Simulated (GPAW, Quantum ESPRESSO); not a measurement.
# Core-hole calculation of the Ti L₃ edge in TiSe2 (P-3m1), part 2 of 2

What does one-electron theory with a core hole give for the Ti L₃ edge of TiSe2 (P-3m1)?

GPAW 26.7.0; X-ray absorption from dipole matrix elements to empty bands, plane-wave PAW PBE.

So far. Step 2 (Ground state of the crystal): The mesh shows no gap, so the system is treated as a metal and the core electron is put at the Fermi level (neutral cell). Step 3 (Spectrum without a core hole, Ti atom 3): Main maxima below 30 eV (height): 1.4 eV (6.19), 3.1 eV (4.11) and 9.0 eV (0.64). At an L edge the dipole rule selects empty d (and weakly s) states on the absorber, and the strong line at the onset measures the empty part of its d band.

### Step 5. Spectrum with XCH, Ti atom 3

The holes are 6.0 Å apart. In GPAW the data set carries the hole's charge, so charge=0 means a charged cell and charge=-1 a neutral one. The excited electron is kept in the cell, where it fills the lowest empty states and screens the hole. After the field has converged, empty bands are computed with the density fixed and the dipole matrix elements are summed.

File xas.py:

```python
import numpy as np
from ase import Atoms
from ase.parallel import parprint, paropen
from gpaw import GPAW, PW, FermiDirac, Mixer, MixerDif, setup_paths
from gpaw.test import gen
setup_paths.insert(0, '.')
gen('Ti', name='fch2p', xcname='PBE', corehole=(2, 1, 1), write_xml=True)
from gpaw.mpi import world
world.barrier()

atoms = Atoms('Se6Ti3',
    cell=[[0, 0, -6.004],
     [5.304, -3.06226583, 0],
     [-5.304, -3.06226583, 0]],
    scaled_positions=[[0.2552, 0, 0.66666667],
     [0.2552, 0.66666667, 0],
     [0.2552, 0.33333333, 0.33333333],
     [0.7448, 0.66666667, 0.66666667],
     [0.7448, 0.33333333, 0],
     [0.7448, 0, 0.33333333],
     [0, 0, 0],
     [0, 0.66666667, 0.33333333],
     [0, 0.33333333, 0.66666667]],
    pbc=True)
atoms.calc = calc = GPAW(legacy_gpaw=True, mode=PW(500, force_complex_dtype=True), xc='PBE', setups={6: 'fch2p'},
    kpts={'size': (4, 5, 5), 'gamma': True}, occupations=FermiDirac(0.1),
    charge=-1, mixer=Mixer(0.1, 5, 50), maxiter=150,
    convergence={'density': 0.0001, 'eigenstates': 1e-6}, txt='scf.txt')
energy = atoms.get_potential_energy() + calc.get_reference_energy()
ef = calc.get_fermi_level()
out = dict(energy=energy, fermi=ef, forces=atoms.get_forces().tolist())
parprint(f'all-electron energy {energy:.4f} eV, Fermi level {ef:.4f} eV')
ev = np.array([[calc.get_eigenvalues(k, s) for k in range(len(calc.get_ibz_k_points()))] for s in range(calc.get_number_of_spins())])
out['homo'], out['lumo'], out['counts'] = ev[ev < ef].max(), ev[ev > ef].min(), sorted(set((ev < ef).sum((0, 2)).tolist()))
out['filled'] = (ev[:, 0] < ef).sum(1).tolist()

from ase.units import Ha
from gpaw.xas import dipole_matrix_elements
nb = int(calc.get_number_of_electrons() / 2) + 134
top, nb = nb, nb + 8 + nb // 12
nscf = calc.fixed_density(kpts={'size': (5, 6, 6), 'gamma': True}, nbands=nb,
    convergence={'bands': top, 'eigenstates': 5e-3}, maxiter=60, txt='nscf.txt')
cell = atoms.cell.array
ops = [cell.T @ U.T @ np.linalg.inv(cell.T) for U in nscf.wfs.kd.symmetry.op_scc]
E = np.arange(-6, 34, 0.1)
fwhm = np.interp(E, [4, 25], [0.9, 3.5])
Y, X, zero, highest = 0, 0, 1e9, 1e9
for spin in range(nscf.get_number_of_spins()):
    wfs = nscf.wfs
    mine = wfs.bd.get_slice()  # this rank's bands
    A = dipole_matrix_elements(wfs.setups[6])
    eps = np.zeros((wfs.kd.nibzkpts, nb))
    d = np.zeros((3, A.shape[1], wfs.kd.nibzkpts, nb), complex)
    for kpt in wfs.kpt_u:
        if kpt.s == spin and 6 in kpt.P_ani:
            eps[kpt.k, mine] = kpt.eps_n * Ha
            d[:, :, kpt.k, mine] = (kpt.weight * wfs.nspins / 2) ** 0.5 * np.inner(A, kpt.P_ani[6])
    world.sum(eps)
    world.sum(d)
    T = np.einsum('amkn,bmkn->abkn', d, d.conj()).real
    T = sum(np.einsum('ai,ijkn,bj->abkn', R, T, R) for R in ops) / len(ops)
    empty = eps > ef
    zero, highest = min(zero, eps[empty].min()), min(highest, eps[:, top - 1].min())
    lines = [(eps, T, empty)] if spin == 0 else lines + [(eps, T, empty)]
for eps, T, empty in lines:
    f = np.einsum('aakn->akn', T).reshape(3, -1)
    x = eps.ravel() - zero
    w = np.interp(x, E, fwhm) / 2.35482
    g = np.exp(-0.5 * ((E[:, None] - x) / w) ** 2) / (w * (2 * np.pi) ** 0.5)
    Y = Y + (f * empty.ravel()) @ g.T
    X = X + (f * ~empty.ravel()) @ g.T
out.update(E=E.round(2).tolist(), xas=Y.tolist(), xes=X.tolist(), zero=zero, valid=highest - zero, nk=len(eps), nb=nb)
for i in range(0, len(E), 10):
    parprint(f'{E[i]:7.2f}', *(f'{v:10.3e}' for v in Y[:, i]))
import json
with paropen('out.json', 'w') as f:
    json.dump(out, f)
```

Run with:

```
$ OMP_NUM_THREADS=1 mpirun -n 4 gpaw python xas.py
```

Numbers of over 12 decimals in the logs are rounded to 6 here.

The log of the run:

```text
Input parameters:
  charge: -1
  convergence: {density: 0.0001,
                eigenstates: 1e-06}
  kpts: {gamma: True,
         size: (4, 5, 5)}
  maxiter: 150
  mixer: {backend: pulay,
          beta: 0.1,
          method: separate,
          nmaxold: 5,
          weight: 50}
  mode: {ecut: 500.0,
         force_complex_dtype: True,
         name: pw}
  occupations: {fixmagmom: False,
                name: fermi-dirac,
                width: 0.1}
  setups: {6: fch2p}
  xc: PBE

Initialize ...

[... PAW data sets ...]

Reference energy: -465824.562775  # eV

Spin-paired calculation

[... convergence settings ...]
Symmetries present (total): 4
  [... symmetry matrices ...]

100 k-points: 4 x 5 x 5 Monkhorst-Pack grid + [1/8,0.000000,0.000000]
33 k-points in the irreducible part of the Brillouin zone
       k-points in crystal coordinates                weights
   0:     0.00000000    0.00000000    0.00000000          1/100
   1:     0.00000000    0.20000000   -0.20000000          2/100
   2:     0.00000000    0.20000000    0.00000000          4/100
   3:     0.00000000    0.20000000    0.20000000          2/100
   4:     0.00000000    0.40000000   -0.40000000          2/100
   5:     0.00000000    0.40000000   -0.20000000          4/100
   6:     0.00000000    0.40000000    0.00000000          4/100
   7:     0.00000000    0.40000000    0.20000000          4/100
   8:     0.00000000    0.40000000    0.40000000          2/100
   9:     0.25000000   -0.40000000   -0.40000000          2/100
          ...
  32:     0.50000000    0.40000000    0.40000000          2/100

Wave functions: Plane wave expansion
  Cutoff energy: 500.000 eV
  Number of coefficients (min, max): 4931, 4978
  Pulay-stress correction: 0.000000 eV/Ang^3 (de/decut=0.000000)
  Using FFTW library
  Wavefunction extrapolation:
    Improved wavefunction reuse through dual PAW basis

Occupation numbers: Fermi-Dirac:
  width: 0.1000  # eV

Eigensolver
   Davidson(niter=2)

Densities:
  Coarse grid: 32*32*32 grid
  Fine grid: 64*64*64 grid
  Total Charge: 0.000000

Density mixing:
  Method: separate
  Backend: pulay
  Linear mixing parameter: 0.1
  old densities: 5
  Width of damping distribution: 1.1
  Damping of long wavelength oscillations: 50

[... Hamiltonian set-up ...]
Number of atoms: 9
Number of atomic orbitals: 63
Number of bands in calculation: 48
Number of valence electrons: 73
Bands to converge: occupied

... initialized

Initializing position-dependent things.

Density initialized from atomic densities
Creating initial wave functions:
  48 bands from LCAO basis set

                  Ti
            Ti       Ti

        Se       Se       Se

             Se       Se
                Se

Atomic positions and initial magnetic moments

Positions:
   0 Se    -3.536000   -2.041511   -1.532221    ( 0.0000,  0.0000,  0.0000)
   1 Se     3.536000   -2.041511   -1.532221    ( 0.0000,  0.0000,  0.0000)
   2 Se     0.000000   -2.041511   -1.532221    ( 0.0000,  0.0000,  0.0000)
   3 Se    -0.000000   -4.083021   -4.471779    ( 0.0000,  0.0000,  0.0000)
   4 Se     1.768000   -1.020755   -4.471779    ( 0.0000,  0.0000,  0.0000)
   5 Se    -1.768000   -1.020755   -4.471779    ( 0.0000,  0.0000,  0.0000)
   6 Ti     0.000000    0.000000    0.000000    ( 0.0000,  0.0000,  0.0000)
   7 Ti     1.768000   -3.062266    0.000000    ( 0.0000,  0.0000,  0.0000)
   8 Ti    -1.768000   -3.062266    0.000000    ( 0.0000,  0.0000,  0.0000)

Unit cell:
           periodic     x           y           z      points  spacing
  1. axis:    yes    0.000000    0.000000   -6.004000    32     0.1876
  2. axis:    yes    5.304000   -3.062266    0.000000    32     0.1658
  3. axis:    yes   -5.304000   -3.062266    0.000000    32     0.1658

  Lengths:   6.004000   6.124532   6.124532
  Angles:  120.000000  90.000000  90.000000

Effective grid spacing dv^(1/3) = 0.1812

iter:   1   -95.397323
iter:   2   -68.552628   -0.46  -0.89
iter:   3   -63.998121   -1.37  -1.20
iter:   4   -64.080034   -2.14  -1.33
iter:   5   -64.059500   -2.69  -1.33
iter:   6   -65.007854   -2.33  -1.33
iter:   7   -64.013235   -2.01  -1.28
iter:   8   -63.912786   -0.80  -1.34
[...]
iter:  12   -63.137282   -1.79  -1.85
iter:  13   -63.055864   -2.93  -1.97
iter:  14   -63.051493   -2.72  -2.53
iter:  15   -63.050881c  -4.02  -2.67
iter:  16   -63.050803c  -3.98  -3.08
iter:  17   -63.050865c  -4.38  -3.40
iter:  18   -63.050850c  -5.51  -3.40
iter:  19   -63.050826c  -5.77  -3.51
iter:  20   -63.050853c  -5.38  -3.61
iter:  21   -63.050845c  -5.33  -3.73
iter:  22   -63.050847c  -5.70  -3.73
iter:  23   -63.050840c  -7.34c -3.90
iter:  24   -63.050840c  -6.02c -4.00
iter:  25   -63.050838c  -6.67c -4.20c

Converged after 25 iterations.

Dipole moment: (-0.000000, 0.000000, 0.000000) |e|*Ang

Energy contributions relative to reference atoms: (reference = -465824.562775)

Kinetic:        +85.746017
Potential:      -88.276200
External:        +0.000000
XC:             -59.725909
Entropy (-ST):   -0.210960
Local:           -0.689266
SIC:             +0.000000
--------------------------
Free energy:    -63.156318
Extrapolated:   -63.050838

Showing only first 2 kpts
 Kpt  Band  Eigenvalues  Occupancy
  0    34      6.34565    0.44583
  0    35      6.38530    0.32352
  0    36      6.41426    0.25245
  0    37      6.70369    0.01586

  1    34      5.74281    1.98334
  1    35      6.32807    0.50972
  1    36      6.36913    0.36980
[...]
Fermi level: 6.22078

No gap
No difference between direct/indirect transitions

Forces in eV/Ang:
  0 Se   -0.16283   -0.09400   -0.05203
  1 Se    0.16283   -0.09400   -0.05203
  2 Se    0.00000    0.18800   -0.05205
  3 Se    0.00000   -0.18800    0.05205
  4 Se   -0.16283    0.09400    0.05203
  5 Se    0.16283    0.09400    0.05203
  6 Ti    0.00000    0.00000    0.00000
  7 Ti   -0.00000    0.00000    0.00000
  8 Ti    0.00000    0.00000    0.00000
Scalar-relativistic atomic PBE calculation for Ti (Titanium, Z=22)
Core hole in 2p state (2p occupation: 5.0)
600 radial gridpoints.
|------------------------------------------------|
|------------------------------------------------|
[... the atom generator's iteration count ...]

Energy contributions:
-------------------------
Kinetic:     +843.273121
XC:           -40.033654
Potential:  -1639.482848
-------------------------
Total:       -836.243380

state      eigenvalue         ekin         rmax
-----------------------------------------------
1s^2.0 :  -181.542505   236.300793        0.046
2s^2.0 :   -21.414146    42.339135        0.266
2p^5.0 :   -18.166125    41.094350        0.216
3s^2.0 :    -2.950614     9.255222        0.840
3p^6.0 :    -2.058094     8.090371        0.858
3d^2.0 :    -0.688811     5.427617        0.849
4s^2.0 :    -0.449382     1.306808        2.555
4p^0.0 :    -0.291443     0.926697        3.011
-----------------------------------------------
(units: Bohr and Hartree)

Generating PAW setup
Kinetic energy of the core from tauc = 767.047105
Cutoffs:
rc(s)=2.400
rc(p)=2.000
rc(d)=2.000
rc(vbar)=1.800
rc(comp)=2.300
rc(nct)=2.400

Kinetic energy of the core states: 762.751604
Charge: 1.0
Core electrons: 9.0
Valence electrons: 12.0
Pseudo-core charge: 0.000000
Shape function alpha=1.890
Pseudo-electron charge 5.434361
state    eigenvalue         norm
--------------------------------
3s(2) :    -2.950614     0.231364
4s(2) :    -0.449382     1.015034
3p(6) :    -2.058094     0.355003
4p(0) :    -0.291443     0.967752
3d(2) :    -0.688811     0.405772
*d    :     0.311189
--------------------------------

Diagonalizing with gridspacing h=0.050

state   all-electron     PAW
-------------------------------
3s:      -2.950614    -2.950904
3p:      -2.058094    -2.058758
3d:      -0.688811    -0.689409
*f:                   -0.028747
-------------------------------
all-electron energy -465887.6136 eV, Fermi level 6.2208 eV
[...]
31.00  2.540e-04  2.540e-04  2.357e-04
  32.00  2.586e-04  2.586e-04  2.349e-04
  33.00  2.573e-04  2.573e-04  2.368e-04
```

The Ti L₃ spectrum, Ti atom 3, excited-electron core hole (neutral cell) (energy from the lowest empty level; intensity scaled to a mean of 1 over the first 20 eV; polarised curves are means over the symmetry-equivalent atoms):

```csv
E (eV),isotropic,ε ⊥ c,ε ∥ c
-2.0,0.00,0.00,0.00
-0.5,1.13,1.06,1.28
1.0,5.02,5.69,3.66
2.5,4.17,3.82,4.86
4.0,0.16,0.15,0.16
5.5,0.05,0.06,0.04
7.0,0.32,0.35,0.26
8.5,0.56,0.60,0.49
10.0,0.46,0.44,0.51
11.5,0.42,0.41,0.44
13.0,0.32,0.33,0.31
14.5,0.29,0.29,0.27
16.0,0.35,0.34,0.36
17.5,0.37,0.37,0.38
19.0,0.36,0.37,0.35
20.5,0.36,0.36,0.37
22.0,0.34,0.33,0.35
23.5,0.33,0.33,0.33
25.0,0.34,0.34,0.34
26.5,0.35,0.35,0.36
28.0,0.35,0.35,0.36
29.5,0.36,0.36,0.35
31.0,0.36,0.37,0.35
```

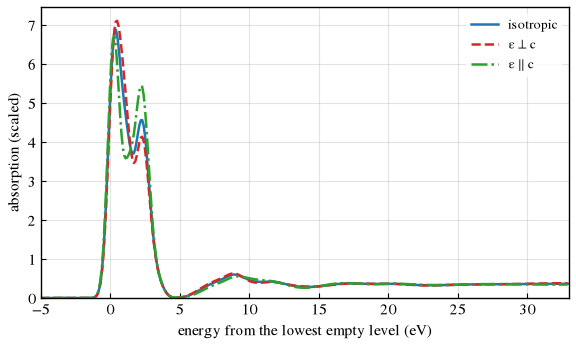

The Ti L₃ edge, Ti atom 3, excited-electron core hole (neutral cell): main maxima at 0.4, 2.3 and 8.9 eV.

Main maxima below 30 eV (height): 0.4 eV (6.88), 2.3 eV (4.56) and 8.9 eV (0.60). 

The total-energy difference is 456.54 eV. Two terms are added: -1.50 eV, since the hole is spin-paired here and a spin-polarised one costs that much less in the free atom (computed apart); −2.13 eV, a third of the tabulated L₂–L₃ splitting, since the scalar-relativistic hole is their mean. The photon energy is then 452.91 eV. The tabulated edge of the element is 453.8 eV. The functional leaves an error of a few eV in such absolute values.

### Step 6. What the core hole does

Both curves are counted from their own zero, so only the shift of weight within the empty states shows.

```csv
E (eV),no hole,XCH
-2.0,0.00,0.00
-1.0,0.01,0.06
0.0,1.14,5.16
1.0,4.71,5.02
2.0,3.30,4.24
3.0,4.06,1.97
4.0,1.06,0.16
5.0,0.02,0.01
6.0,0.14,0.12
7.0,0.33,0.32
8.0,0.48,0.48
9.0,0.64,0.60
10.0,0.50,0.46
11.0,0.45,0.42
12.0,0.44,0.40
13.0,0.35,0.32
14.0,0.30,0.28
15.0,0.31,0.30
16.0,0.35,0.35
17.0,0.37,0.37
18.0,0.36,0.37
19.0,0.36,0.36
20.0,0.37,0.37
21.0,0.36,0.36
22.0,0.33,0.34
23.0,0.32,0.33
24.0,0.32,0.33
25.0,0.33,0.34
26.0,0.34,0.35
27.0,0.35,0.35
28.0,0.35,0.35
29.0,0.35,0.36
30.0,0.35,0.36
31.0,0.35,0.36
32.0,0.36,0.37
```

With each curve scaled to its own mean, the area from −2 to 6 eV with the hole is 16.6 against 14.8, and the centre of weight from −1 to 20 eV moves by -0.8 eV; the shape changes all the same, by 66 % r.m.s.

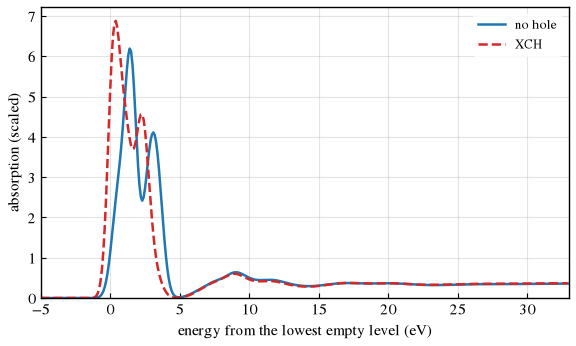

The Ti L₃ edge with and without the core hole, each from its own zero; the highest intensity below 24 eV lies at 0.4 eV with the hole.

### Step 7. Runs not followed above

These runs aren't followed: redraws of a spectrum that repeat one shown, runs with a planted fault or a state judged unsound, or a program's part that gave no sound spectrum.

| program | step | status | elapsed |
| --- | --- | --- | --- |
| Quantum ESPRESSO | ground state | converged | 9.2 s |
| Quantum ESPRESSO | no core hole | converged | 5.4 min |
| Quantum ESPRESSO | no core hole, redrawn | converged | 40 s |
| Quantum ESPRESSO | supercell ground state | converged | 32 s |
| Quantum ESPRESSO | core-hole potential | converged | 0.77 s |
| Quantum ESPRESSO | supercell with XCH | converged | 55 s |
| Quantum ESPRESSO | spectrum with XCH | converged | 10 min |
| Quantum ESPRESSO | spectrum with XCH, redrawn | converged | 16 s |
| Quantum ESPRESSO | supercell with XCH | converged | 60 s |
| Quantum ESPRESSO | edge energy | converged | 0 s |

### Step 8. Summary of results

- absorber and edge: Ti L₃, atom 3 of the ground-state input (counted from 1)
- surroundings: 6 Se at 2.55 Å (octahedral, site symmetry -3m)
- highest intensity below 24 eV: 0.4 eV above the zero, height 6.88
- photon energy of the zero, with the added terms: 452.9 eV (raw 456.5 eV; uncertain by a few eV)

The Ti L₃ edge of atom 3, with 6 Se at 2.55 Å (octahedral, site symmetry -3m), has its highest intensity of the first 24 eV at 0.4 eV above the zero, near 453 eV in photon energy (uncertain by a few eV), 6.9 times the mean level of the first 20 eV (Gaussian full width 0.9 eV up to 4 eV, rising linearly to 3.5 eV at 25 eV). With each curve scaled to its own mean, the area from −2 to 6 eV with the hole is 16.6 against 14.8, and the centre of weight from −1 to 20 eV moves by -0.8 eV; the shape changes all the same, by 66 % r.m.s. At the Ti L₃ edge of atom 3 polarisation matters most near 0.9 eV, where the curves differ by 2.2 on this scale. The same cell was also set up in Quantum ESPRESSO; that part failed, was judged unsound or used a data set known to give false states; its runs are listed without their results. 1 further run of this session is left out of this account as redundant. One-electron theory leaves out the 2p–3d multiplets that shape measured L edges of 3d elements, and the L₂ edge isn't added. The unit cell's mesh shows no gap over 0.35 eV. That is right for a metallic compound; for a small-gap or correlated insulator it would be the fault of the functional or of the assumed magnetic order, and the hole would be screened too well. The holes are only 6.0 Å apart, so the shape is probably not converged with cell size; no larger cell was run here. The structure is a published determination, not relaxed.

[Banner, clock and machine lines of the logs are left out without a mark of their own.]

[Logs are printed without paths, hosts, clocks, repeated set-up lines and the standing remarks that a program may print on its own settings, such as how far it seeks lower states.]

[Hosts, paths, dates, database ids (printed as entryN), source tags and the programs' standing remarks are cut or masked in the printed files.]

[Lists of maxima count a maximum above −3 eV only where it reaches 4 % of the highest in the window and stands out from its surroundings by 2 % of it (1.5 % where it reaches 55 %); shoulders and weaker maxima are passed over, and of the rest the first, up to two pre-edge ones and the few strongest are named.]

[This study's Quantum ESPRESSO runs used version 7.5.]
